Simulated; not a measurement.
# Bands by layer and vacuum level of monolayer T-MgI2

How far below the vacuum do the levels of monolayer T-MgI2 lie, and where along the normal do they sit? Spin–orbit coupling is left out of the bands unless a step names it.

Calculated with an electronic-structure code; DFT, PBEsol, plane-wave PAW, scalar-relativistic; PAW set soft_1.

## 1. The starting structure

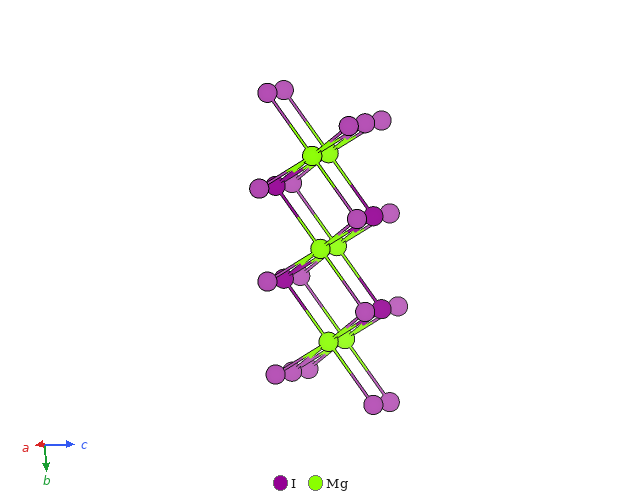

The starting structure, seen from the side, with the c axis across the page (iodine purple, magnesium green). 1×2×1 cells are drawn. Some periodic images of atoms are drawn too.

The cell holds 3 atoms: 2 I and 1 Mg. Its edges and angles: a = 4.140 Å, b = 4.140 Å, c = 18.440 Å, α = 90.0°, β = 90.0°, γ = 120.0°. It derives from MgI2. How the cell was made: sheets cut from a layered crystal; 1 sheet; biaxial strain (%): 0. Regions: L1, 1 atom (1 I); L2, 1 atom (1 Mg); L3, 1 atom (1 I). Vacuum lies along c.

## 2. Relaxing the atoms

Levels and vacuum steps follow bond lengths, so the atoms are relaxed first. A dispersion term is on.

input.yaml

```yaml
crystal:
  lattice:
    - [4.14, 0.0, 0.0]
    - [-2.07, 3.585345172, 0.0]
    - [0.0, 0.0, 18.44]
  atoms:
    - { symbol: I, position: [0.333333333, 0.666666667, 0.593275488] }
    - { symbol: Mg, position: [0.0, 0.0, 0.5] }
    - { symbol: I, position: [0.666666667, 0.333333333, 0.406724512] }
kpoints:
  mp_grid: { grid: [6, 6, 1] }
scf:
  occupations: { method: fermi_dirac, width: 0.02 }
  n_extra_bands: 8
hamiltonian:
  xc: pbesol
  pseudopotentials: { kind: paw, paw: { folder: soft_1 }, xc_functional: pbe }
  dispersion: d3bj
output:
  forces: true
  write_potential: true
  volumetric_format: []
relax:
  f_tol: 0.03
  max_steps: 45
```

On the command line:

```
dft run input.yaml --threads 4 --pin off --max-ram 11264MiB --backend cpu --events-out ev --progress --plain --runs-dir out
```

Numbers of over 12 decimals in the logs are rounded to 6 here.

Log:

```text
scf.n_extra_bands = 8 over 22 filled bands (N_el = 44.0): the run solves 30 bands
Engine: dft, aarch64-unknown-linux-gnu
Pseudopotentials: kind: paw
Pseudopotential: I, paw, valence charge 17, recommended cutoff 420 eV (normal), soft_1/I.paw
Pseudopotential: Mg, paw, valence charge 10, recommended cutoff 420 eV (normal), soft_1/Mg.paw
Functional definition: PBEsol
  exchange = pbesol_x
  correlation = pbesol_c
Crystal: 3 atoms, lattice volume = 273.711 Å³
Basis set: ecut = 420 eV, 5269 PW (Γ), exchange–correlation on 60×60×250 points (8 copies of the dense FFT grid, shifted against one another)
Bands: 30, of which v1, the nominal top of the filled ones, is band 22 counted from 1 (21 counted from 0)
Symmetry: 12 space group operations
Space group: P-3m1 (ITA 164), of the structure as read, at distance tolerance 6.5e-5 Å
k-points: 7 of 36
Non-local potential: I, projectors of the file, l = 0: 2, l = 1: 2, l = 2: 2, l = 3: 1
Non-local potential: Mg, projectors of the file, l = 0: 3, l = 1: 2, l = 2: 1
PAW form: soft (Blöchl's): semilocal exchange-correlation on the pseudo side does not see the compensation charge
PAW frozen core: I, regenerated for the run's functional, and the local potential with it (the file was generated under x = pbe(κ = 0.804, μ = 0.219515), c = pbe(β = 0.066725))
PAW frozen core: Mg, regenerated for the run's functional, and the local potential with it (the file was generated under x = pbe(κ = 0.804, μ = 0.219515), c = pbe(β = 0.066725))
PAW one-centre angular grid: I, 590 points (default); XC on 64 Gauss nodes
PAW one-centre angular grid: Mg, 110 points (default); XC on 64 Gauss nodes
Initial density: superposition of atomic densities (neutral atoms: chi_scale 0, normalization atom)
Initial wavefunctions: pseudopotential atomic-orbital guess
Functional: x = pbesol(κ = 0.804, μ = 0.123457), c = pbesol(β = 0.046)
iter 1 solved again at ethr=1.37e-3 eV; its pass at ethr=3.10e-3 eV (dr2=6.02e-1 eV) is discarded
SCF iter   1: F=—  HF=-16780.724425 eV  |F-HF|=—  |Δ(HF+E_count)|=         —  Δρ=1.00e-2  dr2=5.60e-1  ethr=1.37e-3  ⟨swp⟩=1.7  Hψ=1503  notcnv=0
preconditioner: auto → Resta (q_TF=auto, 2.012 Å⁻¹)  ε∞=1.7  [insulator: Δε(μ)=3.909 eV  Ē_g=10.948 eV  σ=0.020 eV  W_gap=1.00  n_scr=40 (ndim 8)  ℏωp=9.0 eV  f_vac=0.617  D(μ)=0.00/eV (n_scr^D=0)  ε∞_Penn≈1.7  vacuum switching on, ρ_ref=8.7e-3 e/Å³]
SCF iter   2: F=—  HF=-16780.577070 eV  |F-HF|=—  |Δ(HF+E_count)|=   1.47e-1  Δρ=4.89e-3  dr2=9.06e-2  ethr=1.27e-3  ⟨swp⟩=3.4  Hψ=356  notcnv=0
SCF iter   3: F=—  HF=-16780.561657 eV  |F-HF|=—  |Δ(HF+E_count)|=   1.54e-2  Δρ=1.61e-3  dr2=1.54e-2  ethr=2.06e-4  ⟨swp⟩=3.7  Hψ=366  notcnv=0
SCF iter   4: F=—  HF=-16780.559236 eV  |F-HF|=—  |Δ(HF+E_count)|=   2.42e-3  Δρ=5.59e-4  dr2=9.32e-4  ethr=3.49e-5  ⟨swp⟩=4.9  Hψ=437  notcnv=0
SCF iter   5: F=—  HF=-16780.559243 eV  |F-HF|=—  |Δ(HF+E_count)|=   7.17e-6  Δρ=1.33e-4  dr2=3.13e-5  ethr=2.12e-6  ⟨swp⟩=2.0  Hψ=263  notcnv=0
SCF iter   6: F=-16780.559257 eV  HF=-16780.559256 eV  |F-HF|=3.30e-7  |Δ(HF+E_count)|=   1.37e-5  Δρ=1.70e-5  dr2=5.46e-7  ethr=5.11e-8  ⟨swp⟩=12.0  Hψ=1714  notcnv=0
SCF 1 converged in 6 iterations: F = -16780.559257 eV  dr2 = 5.46e-7
  greatest PAW one-centre occupation: 1.000 electrons in one spin orbital (limit 2), on the Mg atom at site 1 (counted from 0), in its partial waves of l = 0
relax step   1: F+E_penalty+E_count = -16780.55925674 eV  Δ(F+E_penalty+E_count) = +0.000e0 eV  max|allowed force component| = 3.114e-1 eV/Å  Δτ_max = 0.0000 Å  (6 SCF iters, dr2 threshold 2.25e-5 eV, accepted)
Initial density: handed on by an earlier stage of this run
Initial wavefunctions: those handed on with the density
iter 1 solved again at ethr=2.84e-5 eV; its pass at ethr=3.10e-3 eV (dr2=1.25e-2 eV) is discarded
SCF iter   1: F=—  HF=-16780.578045 eV  |F-HF|=—  |Δ(HF+E_count)|=         —  Δρ=2.03e-3  dr2=2.08e-2  ethr=2.84e-5  ⟨swp⟩=2.6  Hψ=984  notcnv=0  defer=21
eigensolver tolerance schedule calibrated: the retry pair's looser diagonalisation under-reported the residual by θ = 0.40 (0.20/decade); ethr = c·dr2/N_el runs at the constant in force after the calibration composes with the one it found (an armed cap, an earlier calibration), c = 2.6e-2
preconditioner: auto → Resta (q_TF=auto, 2.012 Å⁻¹)  ε∞=1.7  [insulator: Δε(μ)=3.649 eV  Ē_g=10.839 eV  σ=0.020 eV  W_gap=1.00  n_scr=40 (ndim 8)  ℏωp=9.0 eV  f_vac=0.633  D(μ)=0.00/eV (n_scr^D=0)  ε∞_Penn≈1.7  vacuum switching on, ρ_ref=8.5e-3 e/Å³]
SCF iter   2: F=—  HF=-16780.573253 eV  |F-HF|=—  |Δ(HF+E_count)|=   4.79e-3  Δρ=8.29e-4  dr2=2.10e-3  ethr=1.24e-5  ⟨swp⟩=4.0  Hψ=416  notcnv=0  defer=21
SCF iter   3: F=—  HF=-16780.572854 eV  |F-HF|=—  |Δ(HF+E_count)|=   3.99e-4  Δρ=4.21e-4  dr2=4.25e-4  ethr=1.25e-6  ⟨swp⟩=2.3  Hψ=371  notcnv=0  defer=21
SCF iter   4: F=—  HF=-16780.572796 eV  |F-HF|=—  |Δ(HF+E_count)|=   5.84e-5  Δρ=5.06e-5  dr2=7.32e-6  ethr=2.53e-7  ⟨swp⟩=3.0  Hψ=394  notcnv=0  defer=21
SCF iter   5: F=-16780.572798 eV  HF=-16780.572798 eV  |F-HF|=1.55e-7  |Δ(HF+E_count)|=   2.45e-6  Δρ=9.12e-6  dr2=2.17e-7  ethr=3.61e-9  ⟨swp⟩=11.4  Hψ=1383  notcnv=0
SCF 2 converged in 5 iterations: F = -16780.572798 eV  dr2 = 2.17e-7
relax step   2: F+E_penalty+E_count = -16780.57279830 eV  Δ(F+E_penalty+E_count) = -1.354e-2 eV  max|allowed force component| = 1.935e-1 eV/Å  Δτ_max = 0.1022 Å  (5 SCF iters, dr2 threshold 6.06e-6 eV, accepted)
SCF iter   1: F=—  HF=-16780.580519 eV  |F-HF|=—  |Δ(HF+E_count)|=         —  Δρ=7.79e-4  dr2=2.93e-3  ethr=7.40e-5  ⟨swp⟩=6.3  Hψ=647  notcnv=0  defer=19
preconditioner: auto → Resta (q_TF=auto, 2.012 Å⁻¹)  ε∞=1.7  [insulator: Δε(μ)=3.655 eV  Ē_g=10.786 eV  σ=0.020 eV  W_gap=1.00  n_scr=40 (ndim 8)  ℏωp=9.0 eV  f_vac=0.629  D(μ)=0.00/eV (n_scr^D=0)  ε∞_Penn≈1.7  vacuum switching on, ρ_ref=8.4e-3 e/Å³]
SCF iter   2: F=—  HF=-16780.579925 eV  |F-HF|=—  |Δ(HF+E_count)|=   5.94e-4  Δρ=3.38e-4  dr2=3.09e-4  ethr=6.66e-6  ⟨swp⟩=2.7  Hψ=351  notcnv=0  defer=19
SCF iter   3: F=—  HF=-16780.579851 eV  |F-HF|=—  |Δ(HF+E_count)|=   7.42e-5  Δρ=1.67e-4  dr2=6.45e-5  ethr=7.02e-7  ⟨swp⟩=2.0  Hψ=232  notcnv=0  defer=19
SCF iter   4: F=-16780.579845 eV  HF=-16780.579845 eV  |F-HF|=3.20e-7  |Δ(HF+E_count)|=   5.80e-6  Δρ=2.14e-5  dr2=1.30e-6  ethr=5.32e-9  ⟨swp⟩=11.0  Hψ=1584  notcnv=0
SCF 3 converged in 4 iterations: F = -16780.579845 eV  dr2 = 1.30e-6
relax step   3: F+E_penalty+E_count = -16780.57984540 eV  Δ(F+E_penalty+E_count) = -7.047e-3 eV  max|allowed force component| = 1.716e-2 eV/Å  Δτ_max = 0.0405 Å  (4 SCF iters, dr2 threshold 2.34e-6 eV, accepted)
iter 1 solved again at ethr=2.96e-9 eV; its pass at ethr=3.10e-3 eV (dr2=1.30e-6 eV) is discarded
SCF iter   1: F=—  HF=-16780.579852 eV  |F-HF|=—  |Δ(HF+E_count)|=         —  Δρ=2.14e-5  dr2=1.30e-6  ethr=2.96e-9  ⟨swp⟩=1.0  Hψ=592  notcnv=0  defer=19
preconditioner: auto → Resta (q_TF=auto, 2.012 Å⁻¹)  ε∞=1.7  [insulator: Δε(μ)=3.636 eV  Ē_g=10.784 eV  σ=0.020 eV  W_gap=1.00  n_scr=40 (ndim 8)  ℏωp=9.0 eV  f_vac=0.629  D(μ)=0.00/eV (n_scr^D=0)  ε∞_Penn≈1.7  vacuum switching on, ρ_ref=8.4e-3 e/Å³]
SCF iter   2: F=—  HF=-16780.579845 eV  |F-HF|=—  |Δ(HF+E_count)|=   7.07e-6  Δρ=1.18e-5  dr2=4.03e-7  ethr=2.96e-9  ⟨swp⟩=1.0  Hψ=191  notcnv=0  defer=19
SCF iter   3: F=—  HF=-16780.579846 eV  |F-HF|=—  |Δ(HF+E_count)|=   2.24e-7  Δρ=3.19e-6  dr2=1.02e-7  ethr=9.16e-10  ⟨swp⟩=2.0  Hψ=230  notcnv=0  defer=19
SCF iter   4: F=-16780.579846 eV  HF=-16780.579846 eV  |F-HF|=9.06e-10  |Δ(HF+E_count)|=   1.72e-8  Δρ=5.85e-7  dr2=1.19e-9  ethr=2.27e-10  ⟨swp⟩=10.0  Hψ=1193  notcnv=0
SCF 4 converged in 4 iterations: F = -16780.579846 eV  dr2 = 1.19e-9
relax step   4: F+E_penalty+E_count = -16780.57984552 eV  Δ(F+E_penalty+E_count) = -1.202e-7 eV  max|allowed force component| = 1.698e-2 eV/Å  Δτ_max = 0.0000 Å  (4 SCF iters, accepted)
NSCF: frozen V_eff on 7 k-points
the band table was solved once a step of the walk had ended and its energy, with any forces and stress, was formed, with the checks that follow a solve (1396 applications of the Hamiltonian). They found nothing against the state; the energy, forces and stress were not computed again (output.eigenvalues in the input reference)
SCF converged after 4 iterations
Free energy (F): -16780.579846 eV
Harris-Foulkes:  -16780.579846 eV  (|F-HF|=9.06e-10)
Internal energy: -16780.579846 eV  (E = F + TS)
E sigma→0 (E₀):  -16780.579846 eV
Fermi energy:    -0.406305 eV
--- Per-component energies (eV) ---
  E_band       = -1430.632191
  E_kinetic    = 389.879860
  E_local      = -24161.219495  (includes V_loc(G=0)·N_el)
  E_nonlocal   = 432.327703
  E_hartree    = 11434.463259
  E_xc         = -240.665106
  E_vxc        = -255.859104  (∫ρ·V_xc dr)
  E_paw        = -9699.808913  (= ΣΔE_a)
  E_vpaw       = -704.681788  (= ΣTr[D̂ρ^β])
  E_aug_tail   = -0.005107  (compensation charges beyond the density's cutoff)
  E_ewald      = 5064.147696
  E_disp       = -0.582877  (pairwise vdW)
  E_core_change = 0.883134  (= ΣΔE_core)
  E_smearing   = -0.000000  (= −TS)
  E_closure    = -0.000000  (closes the sum)
  Σ components = -16780.579846   (vs F -16780.579846, Δ=0.00e0)
--- Forces (eV/Å), atoms counted from 1 ---
  atom   1  I      0.00000000     0.00000000    -0.01697581
  atom   2  Mg     0.00000000     0.00000000     0.00000000
  atom   3  I     -0.00000000    -0.00000000     0.01697581
  max |Σ_I F_I| component: 4.63e-18 eV/Å
--- Band table (eV; the first three rows and the last of 7) ---
  k-point 0: bands = [... 18 lower, -2.5133, -2.5133, -2.2208, -2.2208, 1.8556, 2.6043, 3.8449, 3.9426, ... 4 higher]
  k-point 1: bands = [... 18 lower, -3.0264, -2.8142, -2.7467, -2.3076, 2.5269, 3.2287, 3.9329, 3.9877, ... 4 higher]
  k-point 2: bands = [... 18 lower, -3.7600, -3.2483, -2.7952, -2.5566, 1.8569, 3.2271, 3.7685, 4.7415, ... 4 higher]
  k-point 6: bands = [... 18 lower, -4.7314, -4.1974, -2.9972, -2.9972, 2.2720, 4.2525, 4.2525, 5.7661, ... 4 higher]
--- Relaxed structure (4 steps of the walk, 4 accepted, 0 SCFs on fresh bases) ---
  F+E_penalty+E_count = -16780.57984552 eV   max|allowed force component| = 1.698e-2 eV/Å
  atoms:
    - { symbol: I, position: [0.333333, 0.666667, 0.589928] }
    - { symbol: Mg, position: [0, 0, 0.5] }
    - { symbol: I, position: [0.666667, 0.333333, 0.410072] }
```

Run time: 4.8 s. Hardware: 4 threads of Arm Neoverse N1, shared host; peak memory 0.52 GiB.

The steps of the relaxation:

| step | energy less that of the first step (eV) | largest force component (eV/Å) |
| --- | --- | --- |
| 1 | 0.0000 | 0.3114 |
| 2 | -0.0135 | 0.1935 |
| 3 | -0.0206 | 0.0172 |
| 4 | -0.0206 | 0.0170 |

The run keeps the 12 symmetry operations that it works with, so distortions that break them were not tested.

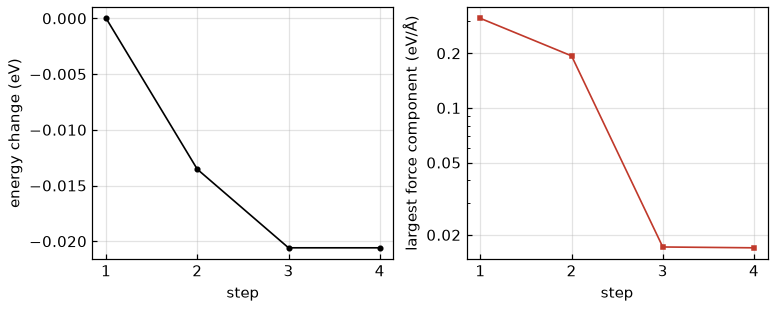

Energy and largest force along the relaxation.

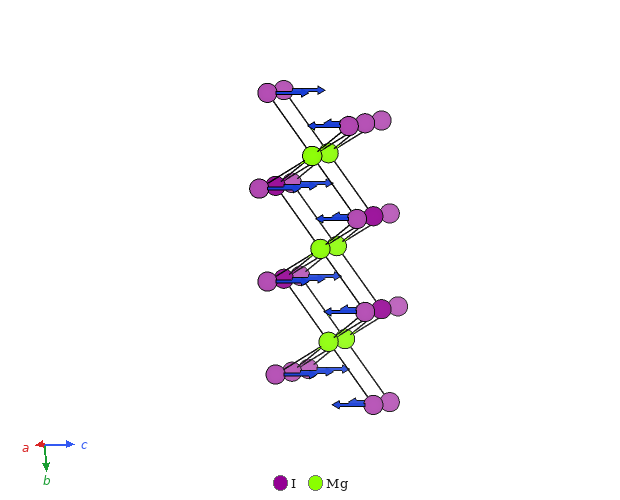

Displacements in the relaxation, exaggerated; the longest in the cell stands for 0.06 Å. 1×2×1 cells are drawn. Some periodic images of atoms are drawn too.

The atoms that moved most (Å):

| atom | dx | dy | dz | length |
| --- | --- | --- | --- | --- |
| I1 | 0.000 | 0.000 | -0.062 | 0.062 |
| I3 | 0.000 | 0.000 | 0.062 | 0.062 |

The relaxed structure:

```xyz
3
Lattice="4.1400 0.0000 0.0000 -2.0700 3.5853 0.0000 0.0000 0.0000 18.4400" Properties=species:S:1:pos:R:3
I     0.0000    2.3902   10.8783
Mg    0.0000    0.0000    9.2200
I     2.0700    1.1951    7.5617
```

This step gave:

```
free energy                                                         : -16780.5798 eV
Fermi energy                                                        : -0.4063 eV
symmetry operations                                                 : 12
gap on the k-mesh                                                   : 3.636 eV
ionisation potential, upper face                                    : 6.415 eV
upper vacuum level less the lowest empty level (Kohn–Sham affinity) : 2.779 eV
ionisation potential, lower face                                    : 6.415 eV
```

The relaxation ends 6.9 meV an atom lower, with a largest force component of 0.017 eV/Å.

(Part 1 of 2 ends here.)

[Logs are printed without paths, hosts, clocks, repeated set-up lines and the standing remarks that a program may print on its own settings, such as how far it seeks lower states.]

[Hosts, paths, dates, database ids (printed as entryN), source tags and the programs' standing remarks are cut or masked in the printed files.]

[Maps of the electrostatic potential energy from the program leave out the sawtooth potential of an applied field or a dipole correction, so their vacuum need not be flat; work functions include it.]
